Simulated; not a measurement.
## A series of single points on SrTiO3

System: SrTiO3 (C2/m, 10 atoms in the cell).
Method: DFT PBEsol, scalar-relativistic, plane waves, PAW, PAW set soft_1, no spin polarisation.

The 7 runs differ only in the geometry, by a strain of the cell at fixed fractional positions. Against run 4, the strain is εxx = η, εxy = 0.01 η, εxz = 0.01 η, εyy = η, εyz = 0.01 η and εzz = η. The structure derives from an entry of the Crystallography Open Database.

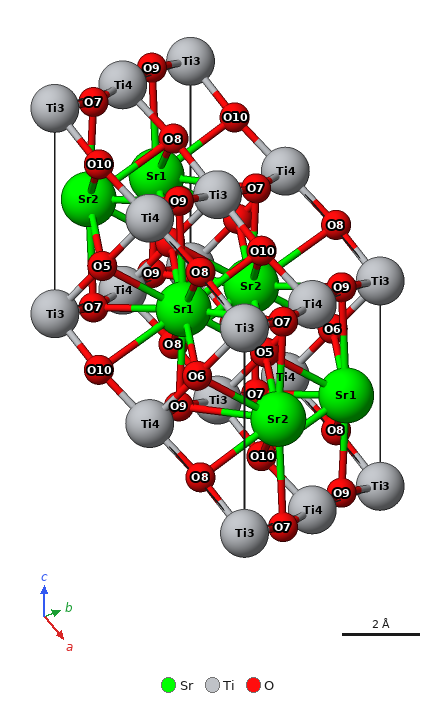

Figure 1. The structure of run 4 (ball-and-stick view of the cell 2 times as large as that of the calculation, set on its symmetry axes, seen slightly off an axis; atoms are numbered from 1 in the order of the input).

## Input of run 4
```yaml
crystal:
  lattice:
    - [-2.7882898945, 2.7363642356, 3.9041848864]
    - [2.7363642356, -2.7882898945, 3.9041848864]
    - [2.7517936446, 2.7517936446, -3.9406811363]
  atoms:
    - { symbol: Sr, position: [0.75, 0.25, 0.5] }
    - { symbol: Sr, position: [0.25, 0.75, 0.5] }
    - { symbol: Ti, position: [0.0, 0.0, 0.0] }
    - { symbol: Ti, position: [0.5, 0.5, 0.0] }
    - { symbol: O, position: [0.25, 0.25, 0.0] }
    - { symbol: O, position: [0.75, 0.75, 0.0] }
    - { symbol: O, position: [0.7252818597, 0.2252818597, 0.9505637194] }
    - { symbol: O, position: [0.2252818597, 0.2747181403, 0.5] }
    - { symbol: O, position: [0.2747181403, 0.7747181403, 0.0494362806] }
    - { symbol: O, position: [0.7747181403, 0.7252818597, 0.5] }
basis:
  ecutwfc: 520.0
kpoints:
  mp_grid: { grid: [8, 8, 8] }
hamiltonian:
  xc: pbesol
  pseudopotentials: { kind: paw, paw: { folder: soft_1 } }
scf:
  occupations: { method: gaussian, width: 0.05 }
output:
  forces: true
  stress: true
  eigenvalues: true
```

Command:
```bash
dft run input.yaml --threads 4 --pin off --max-ram 8192MiB --backend cpu --events-out ev --progress --plain --runs-dir out
```

Lattice vectors (Å) and fractional positions of run 4:
```
  -2.788290    2.736364    3.904185
   2.736364   -2.788290    3.904185
   2.751794    2.751794   -3.940681
Sr  0.750000  0.250000  0.500000
Sr  0.250000  0.750000  0.500000
Ti  0.000000  0.000000  0.000000
Ti  0.500000  0.500000 -0.000000
O   0.250000  0.250000 -0.000000
O   0.750000  0.750000 -0.000000
O   0.725282  0.225282  0.950564
O   0.225282  0.274718  0.500000
O   0.274718  0.774718  0.049436
O   0.774718  0.725282  0.500000
```

Run 5 differs from it as follows:
```diff
-    - [-2.7882898945, 2.7363642356, 3.9041848864]
-    - [2.7363642356, -2.7882898945, 3.9041848864]
-    - [2.7517936446, 2.7517936446, -3.9406811363]
+    - [-2.8157306839, 2.763805025, 3.9432267353]
+    - [2.763805025, -2.8157306839, 3.9432267353]
+    - [2.779234434, 2.779234434, -3.9797229852]
```

## Results, with one run withheld

```csv
run,strain parameter η (%),"free energy per atom, from the lowest run given (meV)",pressure (GPa),gap on the mesh (eV)
1,−3.0003,62.03,20.89,2.09
2,−2.0002,26.75,12.97,2.04
3,−1.0001,6.55,6.07,1.98
4,0.0000,0.00,0.06,1.92
5,1.0001,?,?,?
6,2.0002,22.70,−9.67,1.81
7,3.0003,49.64,−13.55,1.75
```

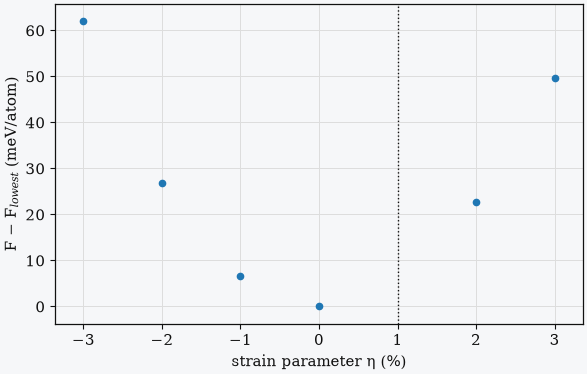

Figure 2. Free energy per atom of the runs given; the dotted line marks run 5.

Estimate the energy of run 5 from the others.

A cubic polynomial in the coordinate, fitted to the 6 runs given, misses them by at most 0.06 meV per atom. With x = η + 0.1667, it reads F = 0.15223 − 2.2605 x + 6.3107 x² − 0.21001 x³ (meV per atom). At run 5 it gives 5.77 meV per atom, and the run itself gives 5.78. The fit has its minimum at η = 0.0140 %. The gap on the mesh goes, without turning, from 2.09 eV in run 1 to 1.75 eV in run 7; run 5 has 1.87 eV. These are gaps of this functional on this mesh, which can miss the band edges; they aren't the measured gap.

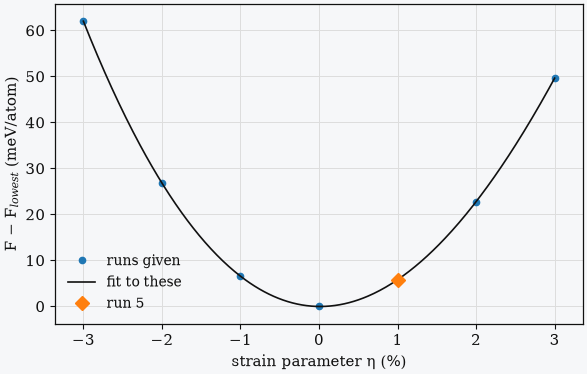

Figure 3. The fit and the withheld run.

## Output, shortened to warnings, some set-up lines, iterations and results (run 5)
```
Warning: [file] the record states the generating functional pbe (its physics header spells it `PBE`), which answers neither for hamiltonian.xc's functional nor for the pbesol family's — results may be inconsistent (PPs are generated against a specific XC)
Warning: [file] the record states the generating functional pbe (its physics header spells it `PBE`), which answers neither for hamiltonian.xc's functional nor for the pbesol family's — results may be inconsistent (PPs are generated against a specific XC)
Warning: [file] the record states the generating functional pbe (its physics header spells it `PBE`), which answers neither for hamiltonian.xc's functional nor for the pbesol family's — results may be inconsistent (PPs are generated against a specific XC)
Basis set: ecut = 520 eV, 3263 PW (Γ), exchange–correlation on 90×90×90 points (8 copies of the dense FFT grid, shifted against one another)
Symmetry: 4 space group operations
k-points: 150 of 512
Initial density: superposition of atomic densities (chi_scale 0.1, normalization cell, long waves kept (reshape's long-wave potential 0.00 eV rms))
[...]
SCF iter   1: F=—  HF=-15315.057056 eV  |F-HF|=—  |Δ(HF+E_count)|=         —  Δρ=5.37e-2  dr2=3.06e0  ethr=3.10e-3  ⟨swp⟩=11.1  Hψ=37559  notcnv=0  defer=10
SCF iter   2: F=—  HF=-15314.634474 eV  |F-HF|=—  |Δ(HF+E_count)|=   4.23e-1  Δρ=2.74e-2  dr2=1.05e0  ethr=3.10e-3  ⟨swp⟩=2.7  Hψ=13464  notcnv=0  defer=456
SCF iter   3: F=—  HF=-15314.500815 eV  |F-HF|=—  |Δ(HF+E_count)|=   1.34e-1  Δρ=7.65e-3  dr2=5.22e-2  ethr=1.32e-3  ⟨swp⟩=2.7  Hψ=14124  notcnv=0  defer=456
SCF iter   4: F=—  HF=-15314.502530 eV  |F-HF|=—  |Δ(HF+E_count)|=   1.72e-3  Δρ=2.37e-3  dr2=4.13e-3  ethr=6.53e-5  ⟨swp⟩=2.3  Hψ=11772  notcnv=0  defer=456
SCF iter   5: F=—  HF=-15314.504135 eV  |F-HF|=—  |Δ(HF+E_count)|=   1.60e-3  Δρ=3.37e-4  dr2=1.14e-4  ethr=5.16e-6  ⟨swp⟩=2.0  Hψ=12884  notcnv=0  defer=306
SCF iter   6: F=—  HF=-15314.504246 eV  |F-HF|=—  |Δ(HF+E_count)|=   1.12e-4  Δρ=1.12e-4  dr2=1.47e-5  ethr=1.43e-7  ⟨swp⟩=2.0  Hψ=12632  notcnv=0  defer=306
SCF iter   7: F=—  HF=-15314.504373 eV  |F-HF|=—  |Δ(HF+E_count)|=   1.27e-4  Δρ=3.02e-5  dr2=1.32e-6  ethr=1.84e-8  ⟨swp⟩=2.0  Hψ=10041  notcnv=0  defer=306
SCF iter   8: F=-15314.504373 eV  HF=-15314.504373 eV  |F-HF|=3.79e-8  |Δ(HF+E_count)|=   1.27e-7  Δρ=9.73e-6  dr2=9.56e-8  ethr=1.25e-10  ⟨swp⟩=13.8  Hψ=44953  notcnv=0
SCF 1 converged in 8 iterations: F = -15314.504373 eV  dr2 = 9.56e-8
SCF converged after 8 iterations
Free energy (F): -15314.504373 eV
Harris-Foulkes:  -15314.504373 eV  (|F-HF|=3.79e-8)
Internal energy: -15314.504373 eV  (E = F + TS)
E sigma→0 (E₀):  -15314.504373 eV
Fermi energy:    10.419907 eV
--- Per-component energies (eV) ---
  E_band       = -438.526905
  E_kinetic    = 2032.758121
  E_local      = -4929.163892  (includes V_loc(G=0)·N_el)
  E_nonlocal   = 900.677527
  E_hartree    = 1696.366795
  E_xc         = -1007.587632
  E_vxc        = -1152.319897  (∫ρ·V_xc dr)
  E_paw        = -8249.927010  (= ΣΔE_a)
  E_vpaw       = -683.213224  (= ΣTr[D̂ρ^β])
  E_aug_tail   = 0.001209  (compensation charges beyond the density's cutoff)
  E_ewald      = -5758.388684
  E_core_change = 0.759192  (= ΣΔE_core)
  E_smearing   = -0.000000  (= −TS)
  E_closure    = -0.000000  (closes the sum)
  Σ components = -15314.504373   (vs F -15314.504373, Δ=0.00e0)
--- Forces (eV/Å), atoms counted from 1 ---
  atom   1  Sr     0.02377794     0.02377794     0.02091516
  atom   2  Sr    -0.02377794    -0.02377794    -0.02091516
  atom   3  Ti    -0.00000000     0.00000000    -0.00000000
  atom   4  Ti     0.00000000     0.00000000     0.00000000
  atom   5  O     -0.00126363     0.00126363     0.00000000
  atom   6  O      0.00126363    -0.00126363    -0.00000000
  atom   7  O      0.02077720     0.02077720     0.02134554
  atom   8  O     -0.01020318     0.01020318     0.00000000
  atom   9  O     -0.02077720    -0.02077720    -0.02134554
  atom  10  O      0.01020318    -0.01020318     0.00000000
  max |Σ_I F_I| component: 8.67e-18 eV/Å
--- Stress (GPa, compression-positive) ---
       -5.128116       1.421217       1.474805
        1.421217      -5.128116       1.474805
        1.474805       1.474805      -5.217106
  P = ⅓ Tr σ = -5.1578 GPa (-51.578 kbar)
```

Warnings of the run: the PAW datasets were made with another functional.

Cost: 7 timed runs behind this (PBEsol single point; inputs of 10 atoms) took 35 to 41 s of wall time each (median 39 s), on 4 threads of Arm Neoverse N1. The hosts were shared, and the program was a development build.
